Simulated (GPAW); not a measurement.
# The band structure of Be₂C

Be₂C, cubic, space group Fm3̄m (No. 225); a = 4.330 Å. The plot shows bands computed with PBE in GPAW (a plane-wave cutoff of 600 eV). Dots are the computed points. Zero is the top of the valence band.

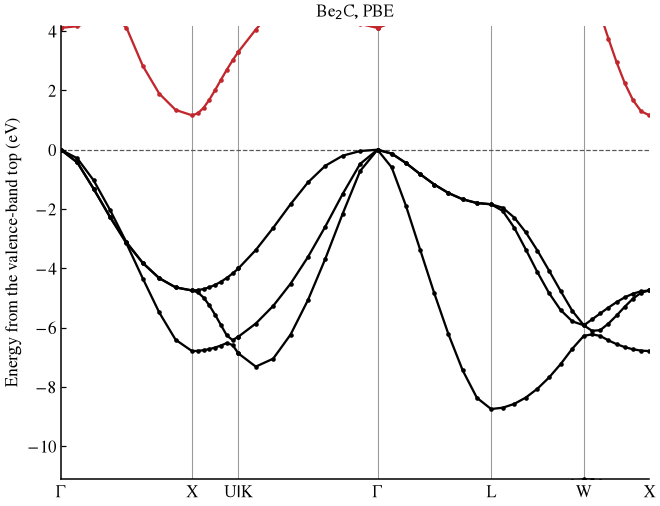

## Exercises

1. Where on the path does the valence band peak?
2. Where does the lowest empty state lie?
3. Is the gap on this path direct, and how large is it?

## Answers

1. At Γ.
2. At X.
3. Indirect, 1.16 eV; the smallest vertical gap is 4.11 eV.

PBE as a rule gives too small a gap, so the measured one is probably larger.

Measured cost of this study's runs, whether or not they are used above (GPAW, PBE, Be2C, 3 atoms, cutoff 600 eV), all on 4 MPI ranks of AMD EPYC 7R43 (Zen 3), shared host:

| run | k-mesh | wall time |
| --- | --- | --- |
| SCF | 10×10×10 | 7.7 s |
| bands | – | 7.3 s |

Each time is that of one step. Some steps read the files of earlier runs, which need not all be listed here.
